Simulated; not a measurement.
**A Fermi-surface study of ThAu$_{2}$ (P6/mmm)**

Input

```yaml
crystal:
  lattice:
    - [4.747, 0.0, 0.0]
    - [-2.3735, 4.11102259, 0.0]
    - [0.0, 0.0, 3.421]
  atoms:
    - { symbol: Th, position: [0.0, 0.0, 0.0] }
    - { symbol: Au, position: [0.33333333, 0.66666667, 0.5] }
    - { symbol: Au, position: [0.66666667, 0.33333333, 0.5] }
basis:
  ecutwfc: 420
kpoints:
  mp_grid: { grid: [12, 12, 12] }
hamiltonian:
  xc: pbesol
scf:
  occupations: { method: gaussian, width: 0.05 }
output:
  forces: true
  eigenvalues: true
  eigenstates:
    nscf_kmesh: { grid: [18, 18, 22] }
    top_band: c12
    de_dk: true
    localisation: true
  stress: true
checkpoint:
  write: ck
  compress: false
  write_wavefunctions: false
  write_every: 100000
magnetization:
  noncollinear: true
  spin_orbit: true
```

Run with:

```sh
dft run input.yaml --threads 1 --pin off --max-ram 3072MiB --backend cpu --events-out ev --progress --plain --runs-dir out
```

The calculation used an electronic-structure code, DFT PBEsol, spin-orbit coupling, plane waves, PAW; levels and slopes on a dense k mesh at the converged density. Non-magnetic. With an inversion centre and no moment every band is doubly degenerate; a pair is shown and named once. The levels come from a k mesh of 18×18×22 points. The geometry was not relaxed.

## 1. The sheets

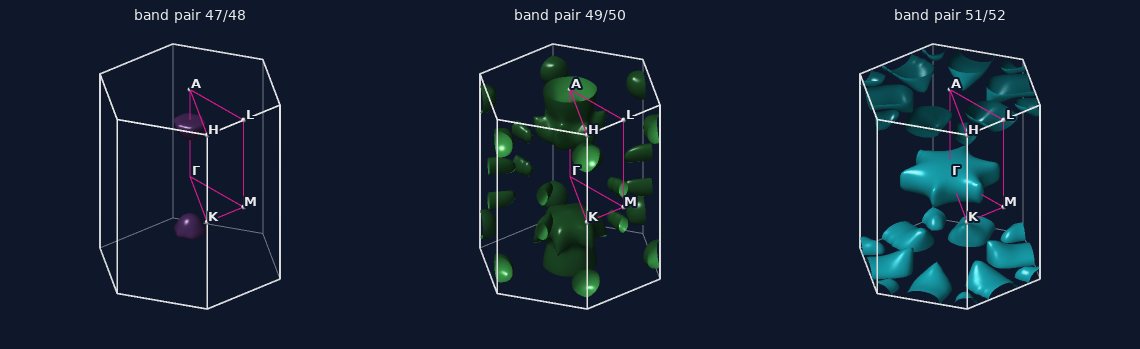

Fermi surface of this crystal. Each panel holds one band. The brighter face of a sheet looks towards empty states.

**Describe the Fermi surface sheet by sheet.**

Three doubly degenerate bands cross the Fermi level; this is a three-dimensional metal.

Band pair 47/48: two hole pockets on the Γ–A line (each 0.24 % of the zone).
Band pair 49/50: one hole pocket centred at A (5.6 % of the zone), four hole pockets on the H–K line (each 0.41 % of the zone) and six hole pockets on the L–M line (each 0.16 % of the zone).
Band pair 51/52: one electron pocket centred at Γ (3.2 % of the zone), three electron pockets centred at L (each 1.5 % of the zone) and two electron pockets centred at H (each 0.44 % of the zone).
A pocket cut by a face of the zone is counted once with the part on the opposite face.

**How large are the density of states and the plasma frequency?**

The density of states at the Fermi level is 1.7 states/eV per primitive cell. The intraband plasma frequencies along the cartesian axes x, y and z of the cell as given are 3.7, 3.7 and 4.5 eV.

## 2. Speeds

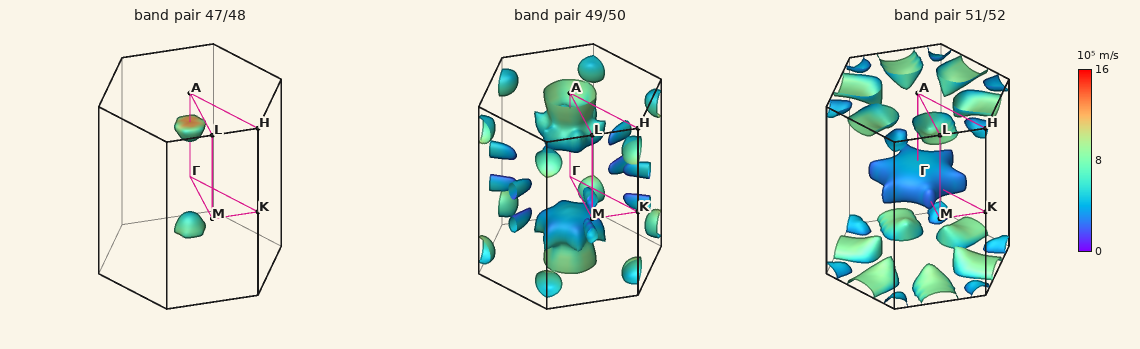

Fermi surface of this crystal, coloured by the Fermi speed.

**How fast are the electrons on each sheet?**

Band pair 47/48: 5.6 to 12 × 10⁵ m/s over most of the sheet, 7.9 × 10⁵ m/s on average over states. Band pair 49/50: 2.8 to 9.0 × 10⁵ m/s over most of the sheet, 4.9 × 10⁵ m/s on average over states. Band pair 51/52: 2.7 to 8.9 × 10⁵ m/s over most of the sheet, 4.9 × 10⁵ m/s on average over states.

## 3. Cuts and bands

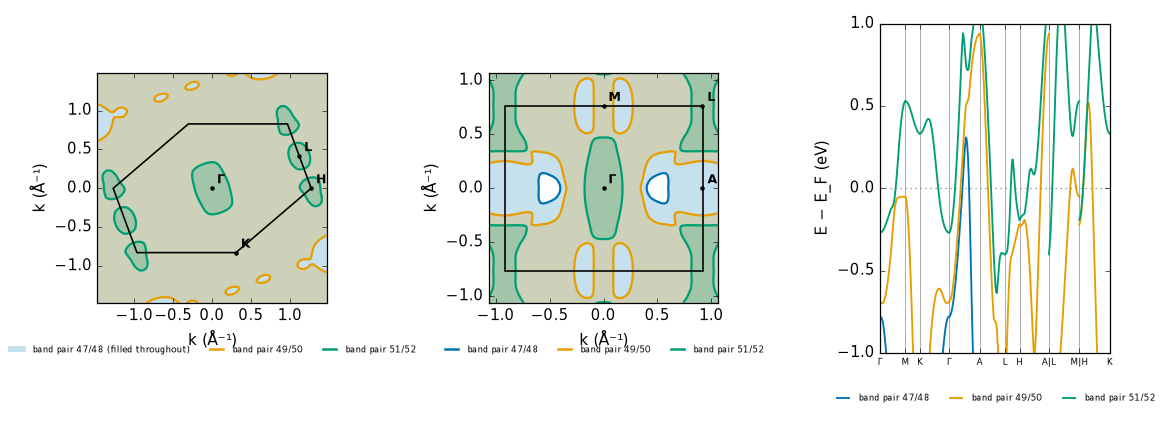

This crystal: cuts through the Fermi surface in the plane through Γ, H and L and the plane through Γ, A and M, filled states shaded, and the bands that cross the Fermi level.

**For each band, read its level at the labelled points (eV from the Fermi level).**

```tsv
band	Γ	A	K	H	M	L
band pair 47/48	−0.78	below	below	below	below	below
band pair 49/50	−0.69	+0.94	below	−0.22	−0.05	below
band pair 51/52	−0.27	above	+0.33	−0.19	+0.53	−0.40
```

Negative values are filled states; "above" and "below" lie outside the plotted window.

## 4. Weight on the atoms

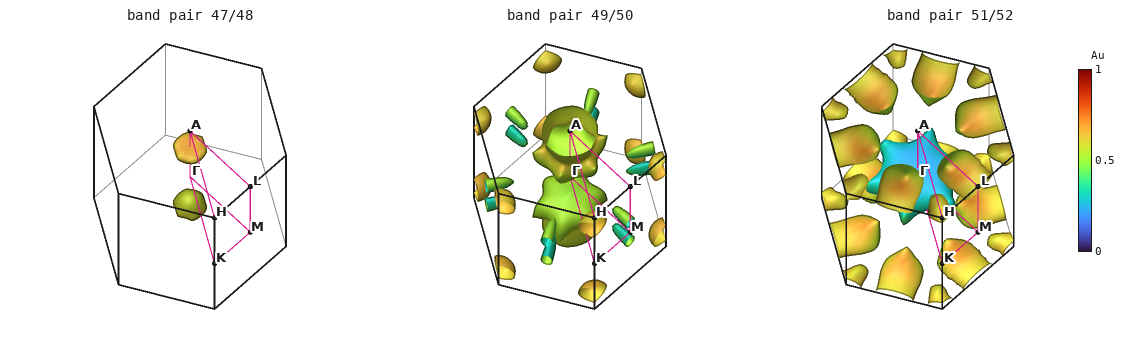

Fermi surface of this crystal, coloured by the weight of the states on Au (Voronoi cells).

**How much Au character do the sheets have, and what else?**

Band pair 47/48: Au (61 %) and Th (39 %). Band pair 49/50: Au (52 %) and Th (48 %). Band pair 51/52: Th (53 %) and Au (47 %).

## 5. Quantum oscillations

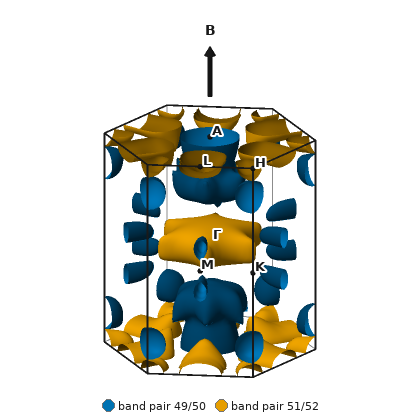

Bands of this crystal with a closed pocket at the Fermi level (other bands may have more); the arrow B points along [001]. Each colour is one band. The brighter face of a sheet looks towards empty states. Conventional cell: a = 4.75 Å, b = 4.75 Å, c = 3.42 Å, α = 90.00°, β = 90.00°, γ = 120.00°.

**Estimate the largest cross-section normal to [001], and the quantum-oscillation frequency for a field along [001], of the pocket of band pair 49/50 at A and the pocket of band pair 51/52 at Γ.**

The hole pocket of band pair 49/50 at A: about 0.25 Å⁻², so F = ħA/2πe ≈ 2.6 kT; it holds 0.11 holes per cell. The electron pocket of band pair 51/52 at Γ: about 0.45 Å⁻², so F = ħA/2πe ≈ 4.7 kT; it holds 0.063 electrons per cell.

Necks and pockets thinner than about two mesh steps aren't resolved, so separate pockets may in truth be joined.

Cost: 5.8 min on 1 thread of Intel(R) Xeon(R) 6975P-C (Granite Rapids), with other jobs on the host, peak memory 1.8 GiB.
